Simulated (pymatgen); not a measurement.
# K₂MoO₄: X-ray and neutron lines compared

K₂MoO₄, monoclinic, space group C2/m (No. 12), with a = 12.348 Å, b = 6.081 Å, c = 7.538 Å and β = 115.7°. Both patterns were computed from this one structure by kinematic theory, for Mo Kα radiation (0.7107 Å) and neutrons of 1.909 Å (nuclear scattering alone). The axis d doesn’t depend on the wavelength, so lines of the same planes stand at the same place.

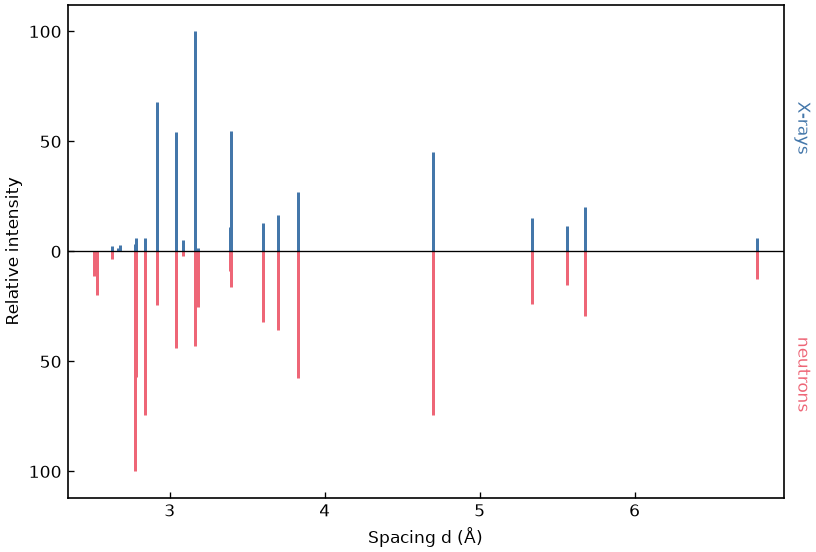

In the range that both cover, (310) (d = 3.166 Å) is the strongest line with X-rays and (021) (d = 2.775 Å) with neutrons. (021) goes from 3 % with X-rays to 100 % with neutrons. (310) goes from 100 % with X-rays to 43 % with neutrons. X-rays scatter from electrons, so Mo with 42 of them outweighs O with 8, and the atoms' scattering falls off towards small d. Neutrons scatter from nuclei, without such a fall-off, and with scattering lengths that have nothing to do with the number of electrons: 6.7 fm for Mo, 3.7 fm for K and 5.8 fm for O. The X-ray pattern was computed with the atoms at rest, the neutron pattern with B factors of 0.7 to 1.2 Å². Both patterns are scaled to their strongest line in the range shown; lines under about 1 % are missing.

Measured cost of the runs behind these results (pymatgen, K2MoO4), all on 1 thread of Arm Neoverse V2, shared host:

| run | wall time |
| --- | --- |
| X-ray powder pattern | 1.1 s |
| neutron powder pattern | 1.1 s |
